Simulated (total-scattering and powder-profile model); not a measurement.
# Peak widths in the powder pattern of BaMoP₂O₈: size and strain

BaMoP₂O₈ (space group P1̄, No. 2), with a = 4.974 Å, b = 5.002 Å, c = 7.978 Å, α = 86.3°, β = 86.8° and γ = 64.6° (computed by DFT). The lines were simulated for Mo Kα₁ and Kα₂ radiation with everything equal but the crystallites: large ones, ones of 100 nm and 8 nm, and ones with a microstrain of 0.4 %. The left panel shows the shape that the simulation gives one line, without its neighbours; the right one shows the widths of all lines. All widths are those of the Kα₁ line alone; the Kα₂ line beside it widens the peak that is measured.

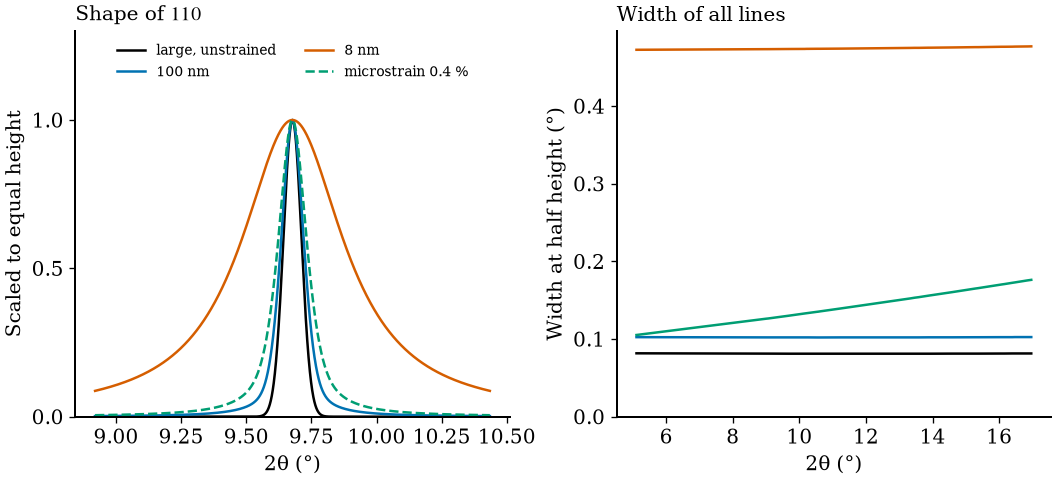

(110) at 9.7° is 0.081° wide for large, unstrained crystallites, which is the instrument's share, and 0.473° for crystallites of 8 nm. Scherrer's formula D = 0.9λ/(β cos θ), with the difference of 0.392° as β, gives 9.4 nm against the 8 nm put in; the two widths don't simply add, since the instrument's part is Gaussian and that of the size Lorentzian. Microstrain, a spread of the lattice constants, broadens lines by 4ε tan θ and so acts most at high angles (0.105° to 0.176° wide over this range at 0.4 %), while the size broadens them by 1/cos θ, nearly evenly at low angles. That difference tells the two apart. Whether BaMoP₂O₈ takes this structure at room conditions isn't tested here.
